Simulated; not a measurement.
# Band structure of Mg₃Sb₂

Mg₃Sb₂ in the trigonal space group P3̄m1, with a = 4.582 Å and c = 7.244 Å. These bands were computed with PBEsol (a plane-wave cutoff of 420 eV and 12 × 12 × 6 k-points). Dots are the computed points. Zero is the top of the valence band.

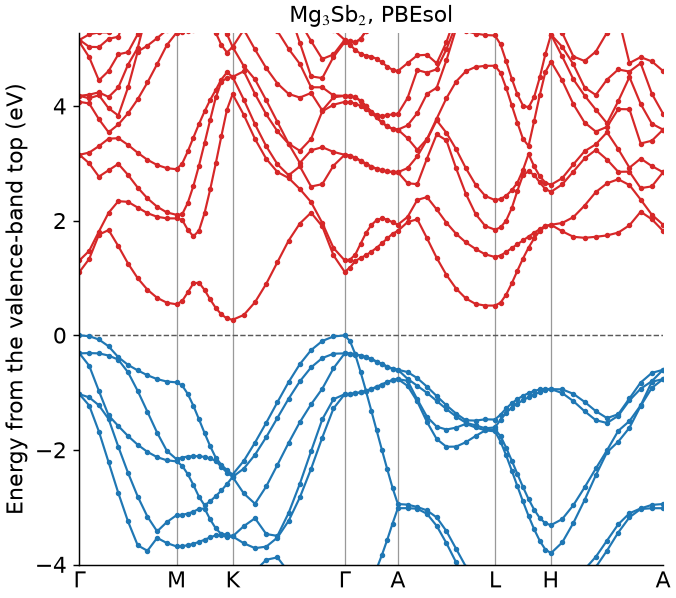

Along this path the valence-band top lies at Γ and the conduction-band bottom at K. The gap between them is 0.27 eV and indirect; the smallest vertical gap is 1.11 eV, at Γ. No spin–orbit coupling is included, which for Sb changes the bands noticeably.

| point | highest filled (eV) | lowest empty (eV) | difference (eV) |
| --- | --- | --- | --- |
| Γ | 0.00 | 1.11 | 1.11 |
| M | −0.82 | 0.54 | 1.36 |
| K | −2.43 | 0.27 | 2.70 |
| A | −0.60 | 1.82 | 2.42 |
| L | −1.47 | 0.52 | 1.99 |
| H | −0.94 | 1.93 | 2.87 |

Cost of the run (SCF, bands and DOS, PBEsol, Mg3Sb2, 5 atoms, k-mesh 12×12×6, cutoff 420 eV, dense mesh 18×18×8): 19 s of wall time on 4 threads of Intel Xeon Platinum 8375C at 2.90GHz (Ice Lake), shared host.
